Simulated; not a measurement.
# CH$_{3}$BN$_{2}$O: molecular dynamics (part 1 of 3)

The run: molecular dynamics of CH$_{3}$BN$_{2}$O. Method and program: RKS r2SCAN-d4/def2-SVP.

The geometry comes from this level: PBE0-D4/def2-TZVP. Figures and captions count atoms from 1; the log counts them from 0 in places.

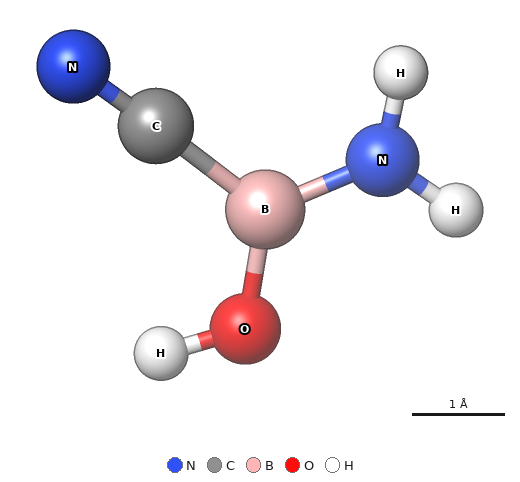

**Figure 1.** The starting structure (ball-and-stick view, seen at a tilt).

## Input
```yaml
crystal:
  periodic: [false, false, false]
  atoms:
    - {symbol: N, position_ang: [1.543987, -1.650125, 1.312472]}
    - {symbol: C, position_ang: [0.830176, -0.971610, 0.716901]}
    - {symbol: B, position_ang: [-0.161666, -0.085918, -0.098275]}
    - {symbol: N, position_ang: [0.101251, 1.273303, -0.230786]}
    - {symbol: O, position_ang: [-1.266610, -0.641758, -0.668991]}
    - {symbol: H, position_ang: [0.904239, 1.717379, 0.175177]}
    - {symbol: H, position_ang: [-0.507513, 1.885735, -0.746138]}
    - {symbol: H, position_ang: [-1.351761, -1.584205, -0.516159]}
basis:
  gaussian: {orbitals: def2-SVP}
hamiltonian: {xc: {name: r2SCAN}, dispersion: d4}
md: {timestep: 1 fs, n_steps: 50, ensemble: nve, temperature: 1000, initial_velocities: maxwell_boltzmann, seed: 350}
```

Run on 2 threads of Arm Neoverse V1, 23 GiB of memory available, shared host.

Command:
```bash
dft run in.yaml --threads 2 --pin off --events-out ev --progress --plain --max-ram 4352MiB
```

## What the program printed
```
Functional definition: r2SCAN
  name "r2SCAN"
  cite "Furness, Kaplan, Ning, Perdew & Sun, J. Phys. Chem. Lett. 11, 8208 (2020) doi:10.1021/acs.jpclett.0c02405"
  cite "Furness, Kaplan, Ning, Perdew & Sun, J. Phys. Chem. Lett. 11, 9248 (2020) doi:10.1021/acs.jpclett.0c03077"
  parent r2scan
  parameter k0 = 0.174
  parameter k1 = 0.065
  parameter a1 = 4.9479
  exchange = r2scan_x(k0 = k0, k1 = k1, a1 = a1)
  correlation = r2scan_c
973 factors; their error is unknown
mean field evaluation 1: about -6773.0883 eV, gradient 7.1e1 eV
mean field evaluation 2: about -6760.3233 eV, gradient 1.0e2 eV
mean field evaluation 4: about -6782.4428 eV, gradient 1.1e1 eV
mean field evaluation 8: about -6782.7317 eV, gradient 2.4e-1 eV
mean field evaluation 16: about -6782.6921 eV, gradient 4.3e-5 eV
mean field -6782.69207818 eV, -249.2593363992 hartree, gradient 4.3e-5 eV, S^2 0.000000; 0 other end points of the search recorded, 0 dependent functions left out
the calculation of the forces begins
reference -6782.69208580 eV, -249.2593366794 hartree; 18, 18 occupied and 67, 67 virtual orbitals, 973 factors
md step     0: t =     0.00 fs  T =  1000.0 K  F+E_penalty+E_count = -6782.72437150 eV  E_kin = 0.775560 eV  conserved = -6781.94881150 eV  (27 SCF iters)
these checks for a lower state are left out or cut short: starts, cluster_reference, orbital_swaps, neighbouring_geometries, increment
973 factors; their error is unknown
mean field -6782.63882564 eV, -249.2573794046 hartree, gradient 2.0e-5 eV, S^2 0.000000; 0 other end points of the search recorded, 0 dependent functions left out
the calculation of the forces begins
reference -6782.63883332 eV, -249.2573796869 hartree; 18, 18 occupied and 67, 67 virtual orbitals, 973 factors
md step     1: t =     1.00 fs  T =   933.1 K  F+E_penalty+E_count = -6782.67114164 eV  E_kin = 0.723711 eV  conserved = -6781.94743112 eV  (30 SCF iters, 3 dispersion substeps)
[... from here on the SCF iterations and repeated set-up lines of each step are left out, up to the last step ...]
md step     2: t =     2.00 fs  T =   781.4 K  F+E_penalty+E_count = -6782.54886031 eV  E_kin = 0.605997 eV  conserved = -6781.94286309 eV  (30 SCF iters, 3 dispersion substeps)
md step     3: t =     3.00 fs  T =   629.4 K  F+E_penalty+E_count = -6782.42822703 eV  E_kin = 0.488126 eV  conserved = -6781.94010097 eV  (30 SCF iters, 3 dispersion substeps)
md step     4: t =     4.00 fs  T =   529.3 K  F+E_penalty+E_count = -6782.35181100 eV  E_kin = 0.410536 eV  conserved = -6781.94127456 eV  (30 SCF iters, 3 dispersion substeps)
md step     5: t =     5.00 fs  T =   462.5 K  F+E_penalty+E_count = -6782.30213326 eV  E_kin = 0.358686 eV  conserved = -6781.94344693 eV  (30 SCF iters, 3 dispersion substeps)
md step     6: t =     6.00 fs  T =   398.4 K  F+E_penalty+E_count = -6782.24982856 eV  E_kin = 0.308968 eV  conserved = -6781.94086027 eV  (30 SCF iters, 3 dispersion substeps)
md step     7: t =     7.00 fs  T =   375.7 K  F+E_penalty+E_count = -6782.22942138 eV  E_kin = 0.291359 eV  conserved = -6781.93806238 eV  (31 SCF iters, 3 dispersion substeps)
md step     8: t =     8.00 fs  T =   430.0 K  F+E_penalty+E_count = -6782.27531944 eV  E_kin = 0.333468 eV  conserved = -6781.94185123 eV  (30 SCF iters, 3 dispersion substeps)
md step     9: t =     9.00 fs  T =   507.4 K  F+E_penalty+E_count = -6782.33820838 eV  E_kin = 0.393497 eV  conserved = -6781.94471170 eV  (31 SCF iters, 3 dispersion substeps)
md step    10: t =    10.00 fs  T =   553.9 K  F+E_penalty+E_count = -6782.37422573 eV  E_kin = 0.429618 eV  conserved = -6781.94460754 eV  (30 SCF iters, 3 dispersion substeps)
md step    11: t =    11.00 fs  T =   567.0 K  F+E_penalty+E_count = -6782.38380480 eV  E_kin = 0.439717 eV  conserved = -6781.94408769 eV  (31 SCF iters, 3 dispersion substeps)
md step    12: t =    12.00 fs  T =   555.9 K  F+E_penalty+E_count = -6782.37580360 eV  E_kin = 0.431156 eV  conserved = -6781.94464782 eV  (30 SCF iters, 3 dispersion substeps)
md step    13: t =    13.00 fs  T =   510.8 K  F+E_penalty+E_count = -6782.34198767 eV  E_kin = 0.396157 eV  conserved = -6781.94583062 eV  (31 SCF iters, 3 dispersion substeps)
md step    14: t =    14.00 fs  T =   416.2 K  F+E_penalty+E_count = -6782.26703299 eV  E_kin = 0.322815 eV  conserved = -6781.94421750 eV  (30 SCF iters, 3 dispersion substeps)
md step    15: t =    15.00 fs  T =   303.6 K  F+E_penalty+E_count = -6782.17581053 eV  E_kin = 0.235426 eV  conserved = -6781.94038453 eV  (30 SCF iters, 3 dispersion substeps)
md step    16: t =    16.00 fs  T =   231.1 K  F+E_penalty+E_count = -6782.11990645 eV  E_kin = 0.179270 eV  conserved = -6781.94063674 eV  (30 SCF iters, 3 dispersion substeps)
md step    17: t =    17.00 fs  T =   206.9 K  F+E_penalty+E_count = -6782.10173185 eV  E_kin = 0.160443 eV  conserved = -6781.94128885 eV  (29 SCF iters, 3 dispersion substeps)
md step    18: t =    18.00 fs  T =   221.9 K  F+E_penalty+E_count = -6782.11286741 eV  E_kin = 0.172127 eV  conserved = -6781.94074051 eV  (31 SCF iters, 3 dispersion substeps)
md step    19: t =    19.00 fs  T =   277.0 K  F+E_penalty+E_count = -6782.15699652 eV  E_kin = 0.214843 eV  conserved = -6781.94215312 eV  (30 SCF iters, 3 dispersion substeps)
md step    20: t =    20.00 fs  T =   348.4 K  F+E_penalty+E_count = -6782.21393906 eV  E_kin = 0.270215 eV  conserved = -6781.94372393 eV  (31 SCF iters, 3 dispersion substeps)
md step    21: t =    21.00 fs  T =   405.4 K  F+E_penalty+E_count = -6782.25882007 eV  E_kin = 0.314373 eV  conserved = -6781.94444660 eV  (31 SCF iters, 3 dispersion substeps)
md step    22: t =    22.00 fs  T =   433.1 K  F+E_penalty+E_count = -6782.27996148 eV  E_kin = 0.335912 eV  conserved = -6781.94404929 eV  (31 SCF iters, 3 dispersion substeps)
md step    23: t =    23.00 fs  T =   446.0 K  F+E_penalty+E_count = -6782.28728134 eV  E_kin = 0.345921 eV  conserved = -6781.94136050 eV  (31 SCF iters, 3 dispersion substeps)
md step    24: t =    24.00 fs  T =   486.3 K  F+E_penalty+E_count = -6782.31849614 eV  E_kin = 0.377126 eV  conserved = -6781.94136993 eV  (30 SCF iters, 3 dispersion substeps)
md step    25: t =    25.00 fs  T =   546.0 K  F+E_penalty+E_count = -6782.36934249 eV  E_kin = 0.423456 eV  conserved = -6781.94588680 eV  (30 SCF iters, 3 dispersion substeps)
md step    26: t =    26.00 fs  T =   560.5 K  F+E_penalty+E_count = -6782.38015906 eV  E_kin = 0.434717 eV  conserved = -6781.94544177 eV  (31 SCF iters, 3 dispersion substeps)
md step    27: t =    27.00 fs  T =   534.8 K  F+E_penalty+E_count = -6782.35610676 eV  E_kin = 0.414762 eV  conserved = -6781.94134427 eV  (30 SCF iters, 3 dispersion substeps)
md step    28: t =    28.00 fs  T =   534.6 K  F+E_penalty+E_count = -6782.35520932 eV  E_kin = 0.414584 eV  conserved = -6781.94062555 eV  (30 SCF iters, 3 dispersion substeps)
md step    29: t =    29.00 fs  T =   577.3 K  F+E_penalty+E_count = -6782.39078312 eV  E_kin = 0.447767 eV  conserved = -6781.94301651 eV  (30 SCF iters, 3 dispersion substeps)
md step    30: t =    30.00 fs  T =   621.3 K  F+E_penalty+E_count = -6782.42712847 eV  E_kin = 0.481828 eV  conserved = -6781.94530084 eV  (30 SCF iters, 3 dispersion substeps)
md step    31: t =    31.00 fs  T =   626.4 K  F+E_penalty+E_count = -6782.42990525 eV  E_kin = 0.485774 eV  conserved = -6781.94413137 eV  (30 SCF iters, 3 dispersion substeps)
md step    32: t =    32.00 fs  T =   614.7 K  F+E_penalty+E_count = -6782.41682550 eV  E_kin = 0.476738 eV  conserved = -6781.94008766 eV  (30 SCF iters, 3 dispersion substeps)
md step    33: t =    33.00 fs  T =   638.9 K  F+E_penalty+E_count = -6782.43783507 eV  E_kin = 0.495470 eV  conserved = -6781.94236501 eV  (30 SCF iters, 3 dispersion substeps)
md step    34: t =    34.00 fs  T =   663.3 K  F+E_penalty+E_count = -6782.46150864 eV  E_kin = 0.514406 eV  conserved = -6781.94710221 eV  (30 SCF iters, 3 dispersion substeps)
md step    35: t =    35.00 fs  T =   622.7 K  F+E_penalty+E_count = -6782.42733480 eV  E_kin = 0.482968 eV  conserved = -6781.94436672 eV  (30 SCF iters, 3 dispersion substeps)
md step    36: t =    36.00 fs  T =   562.7 K  F+E_penalty+E_count = -6782.37533838 eV  E_kin = 0.436381 eV  conserved = -6781.93895709 eV  (30 SCF iters, 3 dispersion substeps)
md step    37: t =    37.00 fs  T =   574.3 K  F+E_penalty+E_count = -6782.38457918 eV  E_kin = 0.445442 eV  conserved = -6781.93913686 eV  (29 SCF iters, 3 dispersion substeps)
md step    38: t =    38.00 fs  T =   656.8 K  F+E_penalty+E_count = -6782.45362574 eV  E_kin = 0.509376 eV  conserved = -6781.94425004 eV  (31 SCF iters, 3 dispersion substeps)
md step    39: t =    39.00 fs  T =   721.3 K  F+E_penalty+E_count = -6782.50665912 eV  E_kin = 0.559432 eV  conserved = -6781.94722700 eV  (31 SCF iters, 3 dispersion substeps)
md step    40: t =    40.00 fs  T =   714.3 K  F+E_penalty+E_count = -6782.49802312 eV  E_kin = 0.553979 eV  conserved = -6781.94404371 eV  (31 SCF iters, 3 dispersion substeps)
md step    41: t =    41.00 fs  T =   678.2 K  F+E_penalty+E_count = -6782.46762464 eV  E_kin = 0.526004 eV  conserved = -6781.94162079 eV  (31 SCF iters, 3 dispersion substeps)
md step    42: t =    42.00 fs  T =   644.9 K  F+E_penalty+E_count = -6782.44559426 eV  E_kin = 0.500141 eV  conserved = -6781.94545337 eV  (32 SCF iters, 3 dispersion substeps)
md step    43: t =    43.00 fs  T =   563.4 K  F+E_penalty+E_count = -6782.38367362 eV  E_kin = 0.436945 eV  conserved = -6781.94672857 eV  (32 SCF iters, 3 dispersion substeps)
md step    44: t =    44.00 fs  T =   415.8 K  F+E_penalty+E_count = -6782.26492825 eV  E_kin = 0.322476 eV  conserved = -6781.94245204 eV  (31 SCF iters, 3 dispersion substeps)
md step    45: t =    45.00 fs  T =   275.8 K  F+E_penalty+E_count = -6782.15180094 eV  E_kin = 0.213863 eV  conserved = -6781.93793758 eV  (30 SCF iters, 3 dispersion substeps)
md step    46: t =    46.00 fs  T =   222.9 K  F+E_penalty+E_count = -6782.11106710 eV  E_kin = 0.172838 eV  conserved = -6781.93822935 eV  (30 SCF iters, 3 dispersion substeps)
md step    47: t =    47.00 fs  T =   253.1 K  F+E_penalty+E_count = -6782.13862404 eV  E_kin = 0.196283 eV  conserved = -6781.94234110 eV  (31 SCF iters, 3 dispersion substeps)
md step    48: t =    48.00 fs  T =   299.3 K  F+E_penalty+E_count = -6782.17579045 eV  E_kin = 0.232118 eV  conserved = -6781.94367277 eV  (31 SCF iters, 3 dispersion substeps)
md step    49: t =    49.00 fs  T =   341.3 K  F+E_penalty+E_count = -6782.20472256 eV  E_kin = 0.264660 eV  conserved = -6781.94006230 eV  (32 SCF iters, 3 dispersion substeps)
these checks for a lower state are left out or cut short: starts, cluster_reference, orbital_swaps, neighbouring_geometries, increment
973 factors; their error is unknown
mean field -6782.23918700 eV, -249.2426929552 hartree, gradient 2.7e-5 eV, S^2 0.000000; 0 other end points of the search recorded, 0 dependent functions left out
the calculation of the forces begins
reference -6782.23919469 eV, -249.2426932380 hartree; 18, 18 occupied and 67, 67 virtual orbitals, 973 factors
973 factors; their error is unknown
mean field evaluation 416: about -6782.2799 eV, gradient 2.2e-1 eV
mean field -6782.23918700 eV, -249.2426929552 hartree, gradient 2.7e-5 eV, S^2 0.000000; 1 other end points of the search recorded, 0 dependent functions left out
the calculation of the forces begins
reference -6782.23919469 eV, -249.2426932380 hartree; 18, 18 occupied and 67, 67 virtual orbitals, 973 factors
md step    50: t =    50.00 fs  T =   426.3 K  F+E_penalty+E_count = -6782.27131135 eV  E_kin = 0.330588 eV  conserved = -6781.94072355 eV  (29 SCF iters, 3 dispersion substeps)
```

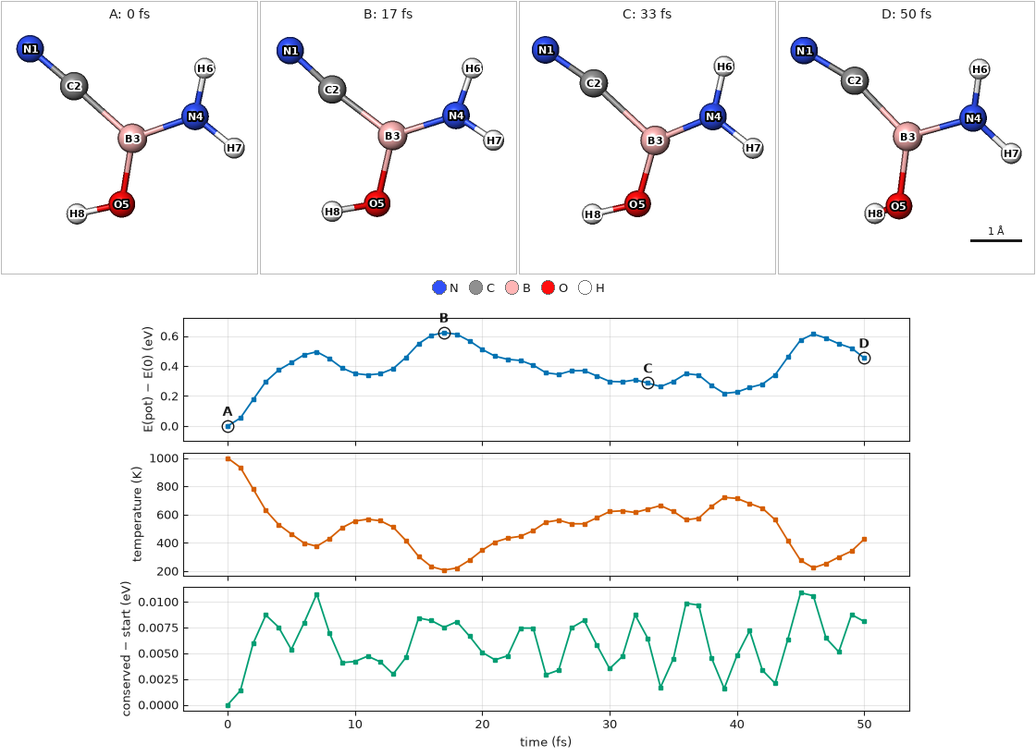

**Figure 2.** Frames of the molecular dynamics (ball-and-stick, seen at a tilt) above the curves, on which the letters mark them. The trajectory kept here has 51 frames over 50 fs. The temperature starts at 1000 K, ranges from 207 to 1000 K and averages 534 K over the second half. The potential energy ends 0.453 eV above its first value. The conserved quantity stays within 0.011 eV. After an unweighted best fit of the last frame on the first, the root-mean-square displacement is 0.18 Å, and H8 has moved furthest (0.33 Å).

```
Total energy: -6782.27131904 eV, -249.2438737862 hartree
Atom 0 at     1.550324    -1.715629     1.277502 Å, force    -0.282908     0.842761    -0.051050 eV/Å
Atom 1 at     0.871451    -0.884920     0.804596 Å, force     0.424246    -1.853724     0.250718 eV/Å
Atom 2 at    -0.144554    -0.121310    -0.050942 Å, force    -1.246138     2.368977    -1.642832 eV/Å
Atom 3 at     0.074778     1.283585    -0.257046 Å, force     0.070252    -1.438390     0.506227 eV/Å
Atom 4 at    -1.259331    -0.649814    -0.733170 Å, force     1.785113     1.340932     0.414395 eV/Å
Atom 5 at     0.958313     1.685610     0.097028 Å, force    -1.077277     0.308461    -0.468655 eV/Å
Atom 6 at    -0.698262     1.830960    -0.673509 Å, force     1.132714    -0.092214     0.265132 eV/Å
Atom 7 at    -1.726138    -1.255853    -0.193712 Å, force    -0.806003    -1.476804     0.726065 eV/Å
Dipole moment:    -0.423158     0.540533    -0.078054 e Å
```

## Trajectory as extended XYZ (Å, eV, eV/Å), 51 frames, from step=0 to step=50
```
8
Properties=species:S:1:pos:R:3:forces:R:3 step=0 time_fs=0.0 energy=-6782.72437 temperature=1000.0
N     1.5440   -1.6501    1.3125    1.0687  -1.0147   0.8915
C     0.8302   -0.9716    0.7169   -0.9364   0.8960  -0.7828
B    -0.1617   -0.0859   -0.0983   -0.0743  -0.1664  -0.0098
N     0.1013    1.2733   -0.2308    0.0023  -0.0698   0.0166
O    -1.2666   -0.6418   -0.6690   -0.1159   0.2206  -0.1209
H     0.9042    1.7174    0.1752    0.2780   0.1716   0.1366
H    -0.5075    1.8857   -0.7461   -0.2179   0.2137  -0.1833
H    -1.3518   -1.5842   -0.5162   -0.0045  -0.2510   0.0521
8
Properties=species:S:1:pos:R:3:forces:R:3 step=1 time_fs=1.0 energy=-6782.67114 temperature=933.1
N     1.5418   -1.6466    1.3081    1.5392  -1.4645   1.2783
C     0.8238   -0.9776    0.7175   -1.4690   1.4905  -1.2476
B    -0.1713   -0.0817   -0.1041    0.8223  -0.1319   0.5616
N     0.1076    1.2812   -0.2292   -0.5727  -0.4872  -0.2698
O    -1.2584   -0.6445   -0.6591   -0.9516  -1.0863  -0.4745
H     0.9141    1.7039    0.1954    0.1056   0.3561  -0.0215
H    -0.5291    1.8446   -0.7848    0.2999   0.2852   0.1575
H    -1.3491   -1.6186   -0.5623    0.2263   1.0381   0.0161
8
Properties=species:S:1:pos:R:3:forces:R:3 step=2 time_fs=2.0 energy=-6782.54886 temperature=781.4
N     1.5407   -1.6440    1.3047    1.7058  -1.6197   1.4079
C     0.8163   -0.9824    0.7171   -1.6473   1.7485  -1.4160
B    -0.1802   -0.0777   -0.1093    1.6774  -0.0258   1.0856
N     0.1135    1.2888   -0.2278   -1.0626  -0.7747  -0.5516
O    -1.2508   -0.6480   -0.6494   -1.7325  -1.9497  -0.9589
H     0.9249    1.6939    0.2154   -0.1535   0.4428  -0.2296
H    -0.5479    1.8063   -0.8219    0.8276   0.3402   0.5388
H    -1.3442   -1.6430   -0.6083    0.3852   1.8385   0.1238
8
Properties=species:S:1:pos:R:3:forces:R:3 step=3 time_fs=3.0 energy=-6782.42823 temperature=629.4
N     1.5408   -1.6426    1.3022    1.5055  -1.4412   1.2407
C     0.8075   -0.9858    0.7156   -1.4052   1.6293  -1.2455
B    -0.1877   -0.0736   -0.1137    2.3846   0.1143   1.5091
N     0.1187    1.2959   -0.2268   -1.3630  -1.0633  -0.7155
O    -1.2442   -0.6526   -0.6404   -2.3393  -2.1172  -1.4399
H     0.9343    1.6881    0.2332   -0.4105   0.4687  -0.4364
H    -0.5587    1.7712   -0.8538    1.1854   0.4792   0.8045
H    -1.3357   -1.6498   -0.6531    0.4425   1.9301   0.2830
```

Timing: the run behind this (8 atoms in its input) needed 98 s on 2 threads of Arm Neoverse V1. The machine was shared, and the program was a development build.
